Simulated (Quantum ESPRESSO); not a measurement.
## Band extrema and thermoelectric coefficients of AgCl (Chlorargyrite)

Aim: where do the bands of AgCl (Chlorargyrite) have their extrema, how heavy are electrons and holes, and what Seebeck coefficient follows?

Calculated with Quantum ESPRESSO 7.5; DFT LDA, scalar-relativistic, plane waves, PseudoDojo norm-conserving pseudopotentials.

The database entry behind the starting cell differs from later determinations by our own check (an axis about 1.4 % short against later determinations), so it need not match the best structure at ambient conditions.

## 1. Starting point

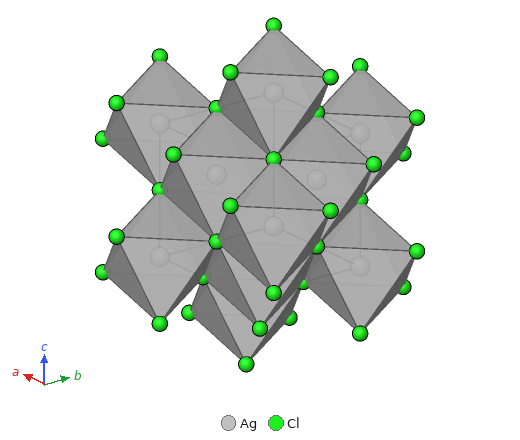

The starting structure, seen from a free direction (silver light grey, chlorine green). This picture shows the conventional cell, with its axes. Some periodic images of atoms are drawn too.

## 2. A first look on a coarse mesh

A cheap first run: it tells metal from semiconductor and sets the mesh and the occupations of what follows.

File probe.in:

```
&CONTROL
  calculation = 'scf'
  prefix      = 'x'
  outdir      = './tmp'
  pseudo_dir  = './pseudo'
  tprnfor     = .true.
  tstress     = .true.
  verbosity   = 'high'
/
&SYSTEM
  ibrav       = 0
  nat         = 2
  ntyp        = 2
  ecutwfc     = 86.0
  occupations = 'smearing'
  smearing    = 'gaussian'
  degauss     = 0.01
/
&ELECTRONS
  conv_thr         = 1.0d-07
  mixing_beta      = 0.7
  electron_maxstep = 100
/
ATOMIC_SPECIES
 Ag    107.8682  Ag.upf
 Cl     35.4500  Cl.upf
CELL_PARAMETERS angstrom
     0.000000000    2.735000000    2.735000000
     2.735000000    0.000000000    2.735000000
     2.735000000    2.735000000    0.000000000
ATOMIC_POSITIONS crystal
 Ag     0.000000000   0.000000000   0.000000000
 Cl     0.500000000   0.500000000   0.500000000
K_POINTS automatic
 6 6 6 0 0 0
```

Launch:

```console
> OMP_NUM_THREADS=1 mpirun -n 8 pw.x -nk 8 -in probe.in > probe.out
```

The program printed:

```text
Program PWSCF v.7.5

     This program is part of the open-source Quantum ESPRESSO suite
     for quantum simulation of materials; please cite
         "P. Giannozzi et al., J. Phys.:Condens. Matter 21 395502 (2009);
         "P. Giannozzi et al., J. Phys.:Condens. Matter 29 465901 (2017);
         "P. Giannozzi et al., J. Chem. Phys. 152 154105 (2020);
     in publications or presentations arising from this work. More details at

     Message from routine setup:
     using ibrav=0 with symmetry is DISCOURAGED, use correct ibrav instead

     G-vector sticks info
     --------------------
     sticks:   dense  smooth     PW     G-vecs:    dense   smooth      PW
     Sum        1273    1273    367                29795    29795    4693

     Using Slab Decomposition

     bravais-lattice index     =            0
     lattice parameter (alat)  =       7.3092  a.u.
     unit-cell volume          =     276.1205 (a.u.)^3
     number of atoms/cell      =            2
     number of atomic types    =            2
     number of electrons       =        26.00
     number of Kohn-Sham states=           17
     kinetic-energy cutoff     =      86.0000  Ry
     charge density cutoff     =     344.0000  Ry
     scf convergence threshold =      1.0E-07
     mixing beta               =       0.7000
     number of iterations used =            8  plain     mixing
     Exchange-correlation= SLA  PW   NOGX NOGC
                           (   1   4   0   0   0   0   0)

     celldm(1)=   7.309223  celldm(2)=   0.000000  celldm(3)=   0.000000
     celldm(4)=   0.000000  celldm(5)=   0.000000  celldm(6)=   0.000000

     crystal axes: (cart. coord. in units of alat)
               a(1) = (   0.000000   0.707107   0.707107 )
               a(2) = (   0.707107   0.000000   0.707107 )
               a(3) = (   0.707107   0.707107   0.000000 )

     reciprocal axes: (cart. coord. in units 2 pi/alat)
               b(1) = ( -0.707107  0.707107  0.707107 )
               b(2) = (  0.707107 -0.707107  0.707107 )
               b(3) = (  0.707107  0.707107 -0.707107 )

     PseudoPot. # 1 for Ag read from file:
     ./pseudo/Ag.upf
     Pseudo is Norm-conserving + core correction, Zval = 19.0
     Using radial grid of 1484 points,  6 beta functions with:
                l(1) =   0
                l(2) =   0
                l(3) =   1
                l(4) =   1
                l(5) =   2
                l(6) =   2

     PseudoPot. # 2 for Cl read from file:
     ./pseudo/Cl.upf
     Pseudo is Norm-conserving + core correction, Zval =  7.0
     Using radial grid of 1016 points,  6 beta functions with:
                l(1) =   0
                l(2) =   0
                l(3) =   1
                l(4) =   1
                l(5) =   2
                l(6) =   2

     atomic species   valence    mass     pseudopotential
     Ag               19.00   107.86820     Ag( 1.00)
     Cl                7.00    35.45000     Cl( 1.00)

     48 Sym. Ops., with inversion, found

                                    s                        frac. trans.

      isym =  1     identity

 cryst.   s( 1) = (     1          0          0      )
                  (     0          1          0      )
                  (     0          0          1      )

 cart.    s( 1) = (  1.0000000 -0.0000000  0.0000000 )
                  ( -0.0000000  1.0000000  0.0000000 )
                  ( -0.0000000  0.0000000  1.0000000 )

      isym =  2     180 deg rotation - cart. axis [0,0,1]

 cryst.   s( 2) = (     0          1         -1      )
                  (     1          0         -1      )
                  (     0          0         -1      )

 cart.    s( 2) = ( -1.0000000  0.0000000  0.0000000 )
                  (  0.0000000 -1.0000000  0.0000000 )
                  (  0.0000000 -0.0000000  1.0000000 )

      isym =  3     180 deg rotation - cart. axis [0,1,0]

 cryst.   s( 3) = (     0         -1          1      )
                  (     0         -1          0      )
                  (     1         -1          0      )

 cart.    s( 3) = ( -1.0000000 -0.0000000 -0.0000000 )
                  (  0.0000000  1.0000000 -0.0000000 )
                  (  0.0000000  0.0000000 -1.0000000 )

      isym =  4     180 deg rotation - cart. axis [1,0,0]

 cryst.   s( 4) = (    -1          0          0      )
                  (    -1          0          1      )
                  (    -1          1          0      )

 cart.    s( 4) = (  1.0000000  0.0000000 -0.0000000 )
                  ( -0.0000000 -1.0000000 -0.0000000 )
                  ( -0.0000000 -0.0000000 -1.0000000 )

      isym =  5     180 deg rotation - cart. axis [1,1,0]

 cryst.   s( 5) = (    -1          0          1      )
[...]
cart.    s( 5) = ( -0.0000000  1.0000000 -0.0000000 )
[...]
isym =  6     180 deg rotation - cart. axis [1,-1,0]

 cryst.   s( 6) = (     0         -1          0      )
[...]
cart.    s( 6) = (  0.0000000 -1.0000000 -0.0000000 )
[...]
isym =  7      90 deg rotation - cart. axis [0,0,-1]

 cryst.   s( 7) = (     0          1          0      )
[...]
cart.    s( 7) = (  0.0000000  1.0000000  0.0000000 )
[...]
isym =  8      90 deg rotation - cart. axis [0,0,1]

 cryst.   s( 8) = (     1          0         -1      )
[...]
cart.    s( 8) = ( -0.0000000 -1.0000000  0.0000000 )
[...]
isym =  9     180 deg rotation - cart. axis [1,0,1]

 cryst.   s( 9) = (    -1          1          0      )
[...]
cart.    s( 9) = (  0.0000000  0.0000000  1.0000000 )
[...]
isym = 10     180 deg rotation - cart. axis [-1,0,1]

 cryst.   s(10) = (     0          0         -1      )
[...]
cart.    s(10) = ( -0.0000000  0.0000000 -1.0000000 )
[...]
isym = 11      90 deg rotation - cart. axis [0,1,0]

 cryst.   s(11) = (     0          0          1      )
[...]
cart.    s(11) = ( -0.0000000 -0.0000000  1.0000000 )
[...]
isym = 12      90 deg rotation - cart. axis [0,-1,0]

 cryst.   s(12) = (     1         -1          0      )
[...]
cart.    s(12) = (  0.0000000 -0.0000000 -1.0000000 )
[...]
isym = 13     180 deg rotation - cart. axis [0,1,1]

 cryst.   s(13) = (     1          0          0      )
[...]
cart.    s(13) = ( -1.0000000  0.0000000 -0.0000000 )
[...]
1.0000   1.0000   1.0000   1.0000   1.0000   0.0000   0.0000   0.0000
     0.0000

          k = 0.2357 0.2357-0.2357 (  3723 PWs)   bands (ev):

   -81.2096 -44.8079 -44.8056 -44.8056  -6.4180   3.4083   4.3084   4.3084
     6.1713   6.1713   6.4734   8.1315   8.1315  12.0115  15.3908  16.6129
    16.6129

     occupation numbers
     1.0000   1.0000   1.0000   1.0000   1.0000   1.0000   1.0000   1.0000
     1.0000   1.0000   1.0000   1.0000   1.0000   0.0000   0.0000   0.0000
     0.0000

          k =-0.3536-0.3536 0.3536 (  3750 PWs)   bands (ev):

   -81.2096 -44.8088 -44.8057 -44.8057  -6.2766   2.8649   4.0729   4.0729
     6.2807   6.2807   6.6220   8.5562   8.5562  12.3975  15.0968  15.8518
    15.8518

     occupation numbers
     1.0000   1.0000   1.0000   1.0000   1.0000   1.0000   1.0000   1.0000
     1.0000   1.0000   1.0000   0.9998   0.9998   0.0000   0.0000   0.0000
     0.0000

          k = 0.2357 0.0000-0.0000 (  3703 PWs)   bands (ev):

[...]
18.4854

     occupation numbers
[...]
0.0000

          k = 0.3536 0.1179-0.1179 (  3715 PWs)   bands (ev):

[...]
17.7724

     occupation numbers
[...]
0.0000

          k =-0.2357-0.4714 0.4714 (  3718 PWs)   bands (ev):

[...]
16.7153

     occupation numbers
[...]
0.0000

          k =-0.1179-0.3536 0.3536 (  3724 PWs)   bands (ev):

[...]
16.4324

     occupation numbers
[...]
0.0000

          k = 0.0000-0.2357 0.2357 (  3719 PWs)   bands (ev):

[...]
occupation numbers
[...]
k = 0.4714 0.0000-0.0000 (  3711 PWs)   bands (ev):

[...]
occupation numbers
[...]
k =-0.1179-0.5893 0.5893 (  3727 PWs)   bands (ev):

[...]
occupation numbers
[...]
k =-0.0000-0.4714 0.4714 (  3717 PWs)   bands (ev):

[...]
occupation numbers
[...]
k =-0.7071 0.0000 0.0000 (  3692 PWs)   bands (ev):

[...]
20.0003

     occupation numbers
[...]
0.0000

          k =-0.2357-0.4714 0.7071 (  3730 PWs)   bands (ev):

[...]
17.5796

     occupation numbers
[...]
0.0000

          k =-0.1179-0.3536 0.5893 (  3718 PWs)   bands (ev):

   -81.2096 -44.8080 -44.8071 -44.8063  -6.2366   3.6012   4.1740   4.2465
     6.2020   6.2847   6.5218   7.0122   7.6461  12.9172  14.7079  16.3453
    17.0563

     occupation numbers
     1.0000   1.0000   1.0000   1.0000   1.0000   1.0000   1.0000   1.0000
     1.0000   1.0000   1.0000   1.0000   1.0000   0.0000   0.0000   0.0000
     0.0000

          k =-0.7071 0.2357 0.0000 (  3730 PWs)   bands (ev):

   -81.2096 -44.8081 -44.8071 -44.8066  -6.2341   4.0139   4.2284   4.5238
     6.1718   6.4138   6.4163   6.4415   7.0802  11.8764  16.0994  16.5470
    17.2845

     occupation numbers
     1.0000   1.0000   1.0000   1.0000   1.0000   1.0000   1.0000   1.0000
     1.0000   1.0000   1.0000   1.0000   1.0000   0.0000   0.0000   0.0000
     0.0000

     the Fermi energy is     8.8940 ev

!    total energy              =    -342.82354936 Ry
     estimated scf accuracy    <       0.00000008 Ry
     smearing contrib. (-TS)   =      -0.00000099 Ry
     internal energy E=F+TS    =    -342.82354837 Ry

     The total energy is F=E-TS. E is the sum of the following terms:
     one-electron contribution =    -176.67367171 Ry
     hartree contribution      =      98.73083657 Ry
     xc contribution           =     -54.98384006 Ry
     ewald contribution        =    -209.89687317 Ry

     convergence has been achieved in   6 iterations

     Forces acting on atoms (cartesian axes, Ry/au):

     atom    1 type  1   force =     0.00000000    0.00000000    0.00000000
     atom    2 type  2   force =    -0.00000000   -0.00000000    0.00000000
     The non-local contrib.  to forces
     atom    1 type  1   force =     0.00000000   -0.00000000   -0.00000000
     atom    2 type  2   force =     0.00000000    0.00000000   -0.00000000
     The ionic contribution  to forces
     atom    1 type  1   force =    -0.00000000   -0.00000000   -0.00000000
     atom    2 type  2   force =    -0.00000000    0.00000000   -0.00000000
     The local contribution  to forces
     atom    1 type  1   force =     0.00000000    0.00000000   -0.00000000
     atom    2 type  2   force =     0.00000000    0.00000000    0.00000000
     The core correction contribution to forces
     atom    1 type  1   force =     0.00000000    0.00000000   -0.00000000
     atom    2 type  2   force =     0.00000000   -0.00000000    0.00000000
     The Hubbard contrib.    to forces
     atom    1 type  1   force =     0.00000000    0.00000000    0.00000000
     atom    2 type  2   force =     0.00000000    0.00000000    0.00000000
     The SCF correction term to forces
     atom    1 type  1   force =    -0.00000000    0.00000000    0.00000000
     atom    2 type  2   force =    -0.00000000   -0.00000000   -0.00000000

     Total force =     0.000000     Total SCF correction =     0.000000

     Computing stress (Cartesian axis) and pressure

          total   stress  (Ry/bohr**3)                   (kbar)     P=      -36.92
  -0.00025097  -0.00000000  -0.00000000          -36.92       -0.00       -0.00
  -0.00000000  -0.00025097  -0.00000000           -0.00      -36.92       -0.00
  -0.00000000  -0.00000000  -0.00025097           -0.00       -0.00      -36.92

     kinetic stress (kbar)  41742.99      0.00     -0.00
                                0.00  41742.99      0.00
                               -0.00      0.00  41742.99

     local   stress (kbar) -17936.46     -0.00      0.00
                               -0.00 -17936.46     -0.00
                                0.00     -0.00 -17936.46

     nonloc. stress (kbar)   3349.39      0.00     -0.00
                                0.00   3349.39      0.00
                               -0.00      0.00   3349.39

     hartree stress (kbar)  17533.18     -0.00      0.00
                               -0.00  17533.18      0.00
                                0.00      0.00  17533.18

     exc-cor stress (kbar)   4455.16      0.00      0.00
                                0.00   4455.16      0.00
                                0.00      0.00   4455.16

     corecor stress (kbar) -11906.50     -0.00     -0.00
                               -0.00 -11906.50     -0.00
                               -0.00     -0.00 -11906.50

     ewald   stress (kbar) -37274.67      0.00      0.00
                                0.00 -37274.67      0.00
                                0.00      0.00 -37274.67

     hubbard stress (kbar)      0.00      0.00      0.00
                                0.00      0.00      0.00
                                0.00      0.00      0.00

     DFT-D   stress (kbar)      0.00      0.00      0.00
[...]
XDM     stress (kbar)      0.00      0.00      0.00
[...]
dft-nl  stress (kbar)      0.00      0.00      0.00
                                0.00      0.00      0.00
                                0.00      0.00      0.00

     TS-vdW  stress (kbar)      0.00      0.00      0.00
                                0.00      0.00      0.00
                                0.00      0.00      0.00

     MDB     stress (kbar)      0.00      0.00      0.00
                                0.00      0.00      0.00
                                0.00      0.00      0.00

     3D-RISM stress (kbar)      0.00      0.00      0.00
                                0.00      0.00      0.00
                                0.00      0.00      0.00

     Writing all to output data dir ./tmp/x.save/ :
     XML data file, charge density, pseudopotentials, collected wavefunctions

   JOB DONE.
```

Elapsed: 2.5 s, on 8 MPI ranks of Arm Neoverse V2, shared host; peak memory 0.08 GiB; 19 s of CPU time.

Numbers from this step:

```
free energy                  : -4664.3520 eV
energy per atom              : -2332.1760 eV
volume per atom              : 20.46 Å³
pressure                     : -3.692 GPa
gap on the ground-state mesh : 0.6125 eV
```

The cell starts stretched (-3.7 GPa), and the mesh shows a gap of 0.61 eV.

[end of part 1 of 4]

[Launcher and loader lines and one remark on files are left out of these logs.]

[Logs are printed without paths, hosts, clocks, repeated set-up lines and the standing remarks that a program may print on its own settings, such as how far it seeks lower states.]

[Hosts, paths, dates, database ids (printed as entryN), source tags and the programs' standing remarks are cut or masked in the printed files.]
